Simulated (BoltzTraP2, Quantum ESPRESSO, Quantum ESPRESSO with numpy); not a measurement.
# Carriers in C (Diamond), part 4 of 4

Wanted: the gap, valleys, effective masses and constant-relaxation-time transport of C (Diamond).

Quantum ESPRESSO 7.5; DFT PBE, scalar-relativistic, plane waves, PseudoDojo norm-conserving pseudopotentials.

So far. Step 3 (Ground state): At this level the gap is 4.21 eV on the k-mesh of the self-consistent run, which can miss the band edges. Step 7 (Effective masses): The refined gap is 4.184 eV, 22 meV under the value on the ground-state mesh, which misses an extremum. The valence top is threefold here, which spin–orbit coupling would split.

### Step 8. Boltzmann transport at constant relaxation time

Boltzmann transport with one relaxation time: doping only moves the chemical potential, and τ drops out of the Seebeck and Hall coefficients.

This step: DFT PBE, scalar-relativistic, plane waves, PseudoDojo norm-conserving pseudopotentials (Quantum ESPRESSO with numpy post-processing).

Numbers from this step:

* hole density-of-states mass at 300 K: 1.03 m_e, all valleys
* electron density-of-states mass at 300 K: 1.64 m_e, all valleys; rough where light
* gap used: 4.184 eV

Rigid bands, constant relaxation time; rows that the mesh does not resolve are left out; x, y and z agree. Transport, by row, the first 40 of 47 rows:

```
T (K)  doping (cm^-3, + holes)  mu - E_VBM (eV)  S x (uV/K)  sigma/tau x (1/(Ω m s))  kappa_e/tau x (W/(m K s))  S² sigma/tau x (W/(m K² s))  R_H, B along z (cm³/C)  Lorenz number (1e-8 V²/K²)  conductivity mass (m_e)  minority/majority carriers  mean S with tau ~ 1/DOS (uV/K)
  300                 -1.00e21            4.389       -52.9                  6.47e19                    4.53e14                      1.81e11                -0.00535                        2.33                    0.435                    4.90e-76                           -34.4
  300                 -3.00e20            4.274        -106                  2.00e19                    1.29e14                      2.25e11                 -0.0179                        2.15                    0.423                    1.40e-73                           -74.4
  300                 -3.00e19            4.174      -270.8                  2.07e18                    1.19e13                      1.52e11                  -0.179                        1.91                    0.408                    6.50e-71                          -225.9
  300                 -1.00e19            4.143      -362.4                  6.93e17                    3.91e12                      9.10e10                  -0.537                        1.88                    0.407                    6.70e-70                          -316.1
  300                 -3.00e18            4.111        -465                  2.08e17                    1.17e12                      4.50e10                   -1.79                        1.87                    0.406                    7.70e-69                          -418.2
  300                 -1.00e18            4.082      -559.4                  6.94e16                    3.89e11                      2.17e10                   -5.38                        1.87                    0.406                    7.10e-68                          -512.4
  300                 -1.00e17            4.022      -757.7                  6.94e15                    3.89e10                       3.99e9                   -53.8                        1.87                    0.406                    7.10e-66                          -710.6
  300                  1.00e17            0.144       713.1                  6.36e15                    4.33e10                       3.23e9                    68.5                        2.27                    0.443                    7.10e-66                           629.5
  300                  1.00e18           0.0842       515.1                  6.36e16                    4.33e11                      1.69e10                    6.85                        2.27                    0.443                    7.00e-68                           431.4
  300                  3.00e18           0.0551       421.5                  1.91e17                    1.30e12                      3.39e10                    2.28                        2.27                    0.443                    7.60e-69                           337.4
  300                  1.00e19           0.0217       321.4                  6.36e17                    4.35e12                      6.57e10                   0.682                        2.28                    0.443                    6.30e-70                           236.4
  300                  3.00e19          -0.0125         237                  1.89e18                    1.30e13                      1.06e11                   0.226                        2.29                    0.446                    5.60e-71                           151.1
  300                  1.00e20          -0.0592       160.8                  6.12e18                    4.05e13                      1.58e11                  0.0671                        2.21                    0.461                    2.70e-72                            89.6
  300                  3.00e20          -0.1202        97.8                  1.79e19                    1.12e14                      1.71e11                  0.0212                        2.08                    0.472                    8.60e-74                            75.8
  300                  1.00e21          -0.2599        40.6                  5.83e19                    4.12e14                      9.60e10                 0.00549                        2.35                    0.483                    1.20e-76                            27.1
  600                 -1.00e21            4.379       -99.6                  6.44e19                    8.31e14                      6.38e11                -0.00532                        2.15                    0.438                    1.60e-38                           -68.3
  600                 -3.00e20            4.249      -176.9                  1.97e19                    2.36e14                      6.18e11                 -0.0178                        1.99                    0.428                    6.30e-37                          -136.1
  600                 -1.00e20            4.172      -261.8                  6.65e18                    7.66e13                      4.56e11                 -0.0536                        1.92                    0.424                    8.50e-36                          -216.2
  600                 -3.00e19            4.102      -361.8                  2.00e18                    2.27e13                      2.62e11                  -0.179                        1.89                    0.422                    1.10e-34                          -314.2
  600                 -1.00e19            4.043      -455.3                  6.69e17                    7.54e12                      1.39e11                  -0.536                        1.88                    0.421                    1.00e-33                          -407.1
  600                 -3.00e18             3.98      -558.7                  2.01e17                    2.26e12                      6.27e10                   -1.79                        1.87                    0.421                    1.20e-32                          -510.3
  600                 -1.00e18            3.923      -653.2                  6.70e16                    7.53e11                      2.86e10                   -5.36                        1.87                    0.421                    1.00e-31                          -604.8
  600                 -1.00e17            3.804      -851.6                  6.70e15                    7.53e10                       4.86e9                   -53.6                        1.87                    0.421                    1.00e-29                          -803.1
  600                  1.00e17           0.3534         826                  6.08e15                    6.92e10                       4.15e9                    64.3                         1.9                    0.464                    1.00e-29                           752.1
  600                  1.00e18           0.2342       627.6                  6.08e16                    6.92e11                      2.39e10                    6.43                         1.9                    0.464                    1.00e-31                           553.9
  600                  3.00e18           0.1771       533.2                  1.82e17                    2.08e12                      5.18e10                    2.14                         1.9                    0.464                    1.20e-32                           459.8
  600                  1.00e19           0.1138       430.3                  6.07e17                    6.90e12                      1.12e11                   0.641                         1.9                    0.464                    1.00e-33                           358.1
  600                  3.00e19            0.054       337.8                  1.82e18                    2.06e13                      2.07e11                   0.213                        1.89                    0.466                    1.10e-34                             269
  600                  1.00e20          -0.0183       240.4                  6.00e18                    6.76e13                      3.47e11                  0.0629                        1.88                    0.469                    7.90e-36                           183.1
  600                  3.00e20          -0.1014         157                  1.78e19                    2.03e14                      4.38e11                  0.0201                         1.9                    0.475                    5.30e-37                           121.7
  600                  1.00e21           -0.253        78.1                  5.77e19                    7.46e14                      3.52e11                 0.00551                        2.15                    0.488                    8.40e-39                            54.8
  900                 -1.00e21             4.36      -136.8                  6.37e19                    1.16e15                      1.19e12                -0.00529                        2.03                    0.442                    7.30e-26                           -98.2
  900                 -3.00e20             4.21      -224.6                  1.94e19                    3.36e14                      9.81e11                 -0.0178                        1.92                    0.435                    1.70e-24                          -179.6
  900                 -1.00e20            4.108      -313.9                  6.53e18                    1.10e14                      6.43e11                 -0.0533                        1.88                    0.432                    1.90e-23                          -266.2
  900                 -3.00e19            4.009      -415.6                  1.96e18                    3.29e13                      3.39e11                  -0.178                        1.86                     0.43                    2.30e-22                          -366.8
  900                 -1.00e19            3.922      -509.7                  6.55e17                    1.09e13                      1.70e11                  -0.534                        1.86                     0.43                    2.10e-21                          -460.6
  900                 -3.00e18            3.828      -613.3                  1.97e17                    3.28e12                      7.39e10                   -1.78                        1.85                     0.43                    2.30e-20                            -564
  900                 -1.00e18            3.743      -707.9                  6.56e16                    1.09e12                      3.28e10                   -5.34                        1.85                     0.43                    2.10e-19                          -658.6
  900                 -1.00e17            3.564      -906.3                  6.56e15                    1.09e11                       5.38e9                   -53.4                        1.85                     0.43                    2.10e-17                          -856.9
  900                  1.00e17           0.5856       878.9                  5.93e15                    9.44e10                       4.58e9                      61                        1.77                    0.475                    2.10e-17                           821.1
```

Mean of the diagonal. Seebeck coefficient against p-type doping:

```
p-type doping (cm^-3)  300 K (μV/K)  600 K (μV/K)  900 K (μV/K)
               1.0e17           713           826           879
               1.0e18           515           628           680
               3.0e18           422           533           586
               1.0e19           321           430           482
               3.0e19           237           338           389
               1.0e20           161           240           287
               3.0e20          97.8           157           198
               1.0e21          40.6          78.1           111
```

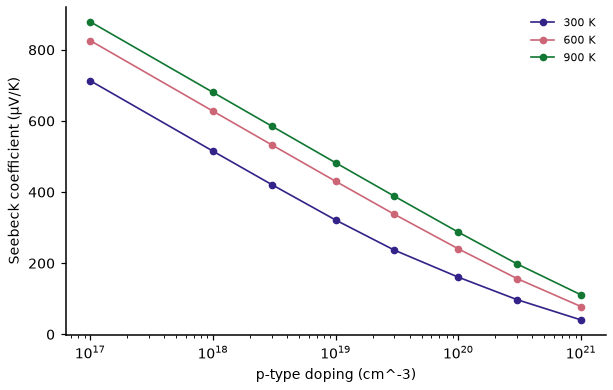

Seebeck coefficient, plotted against p-type doping.

Table of density of states by energy, zero at the valence-band maximum; read off at these points:

```
energy (eV)  density of states (states/eV/cell)
       -1.5                               0.206
       -1.0                               0.160
       -0.5                               0.105
        0.0                               0.004
        0.5                                   0
        1.0                                   0
        1.5                                   0
        2.0                                   0
        2.5                                   0
        3.0                                   0
        3.5                                   0
        4.0                                   0
        4.5                                 0.1
        5.0                               0.245
        5.5                               0.361
```

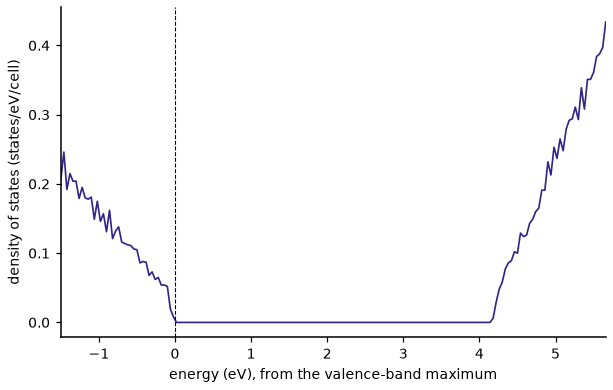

Density of states, plotted against energy.

Settings: bands on 24×24×24 points, 2526 star functions (5 a point), sums on 120×120×120; no shift of the gap.

The thermal density-of-states mass of electrons, 1.6 mₑ, agrees with 1.7 mₑ from the curvature and the valley count.

### Step 9. Summary of results

```yaml
gap: 4.184 eV, indirect
valence_band_maximum: Γ
conduction_band_minimum: Γ–X at 0.72
electron_masses_m: 0.291, 0.291, 1.64
electron_valleys: 6
hole_masses_along_100_from_the_top_branch_down_m: 0.514, 0.295, 0.295
hole_masses_along_111_from_the_top_branch_down_m: 0.69, 0.69, 0.172
seebeck_coefficient_at_300_k_n_type_1e19_cm_minus3_x_y_z: -362, -362, -362 µV/K
seebeck_coefficient_at_300_k_p_type_1e19_cm_minus3_x_y_z: 321, 321, 321 µV/K
```

C (Diamond) has an indirect gap of 4.18 eV at this level, from Γ to Γ–X at 0.72, with conductivity masses of 0.4 mₑ (from the curvature) for electrons and 0.44 mₑ (thermal average) for holes. The conduction valley is strongly anisotropic: its heaviest mass is 5.6 times its lightest. The valence top is 3-fold degenerate, so holes have several branches whose masses depend on direction. Between 1e17 and 1e18 cm⁻³ the Seebeck coefficient of holes falls by 198 µV/K, the (k/e) ln 10 = 198 µV/K a decade of a non-degenerate gas. At 300 K and 1e18 cm⁻³ the holes give a Lorenz number of 2.27e-8 V²/K², against 1.86e-8 for one parabolic band: non-parabolic or further bands raise it, and so does an edge that the interpolation resolves poorly, so the value is rough. Semilocal functionals usually give gaps that are too small, and light masses that are too light along with them. Without spin–orbit coupling the valence top is threefold; the coupling would split off one band and change the heavy-hole masses.

Measured cost of this study's runs, whether or not they are used above (Quantum ESPRESSO's pw.x, PBE, C, 2 atoms, cutoff 82 Ry), all on 8 MPI ranks of Arm Neoverse V2, shared host:

| run | k-mesh | dense mesh | runs | wall time |
| --- | --- | --- | --- | --- |
| SCF | 8×8×8 | – | 1 | 0.96 s |
| SCF | 12×12×12 | – | 1 | 1.5 s |
| states at fixed density | 24×24×24 | 24×24×24 | 1 | 3.7 s |
| bands at fixed density | – | – | 3 | 0.88 to 1.8 s each |

Each time is that of one step. Some steps read the files of earlier runs, which need not all be listed here.

[Launcher and loader lines and one remark on files are left out of these logs.]

[Logs are printed without paths, hosts, clocks, repeated set-up lines and the standing remarks that a program may print on its own settings, such as how far it seeks lower states.]

[Hosts, paths, dates, database ids (printed as entryN), source tags and the programs' standing remarks are cut or masked in the printed files.]
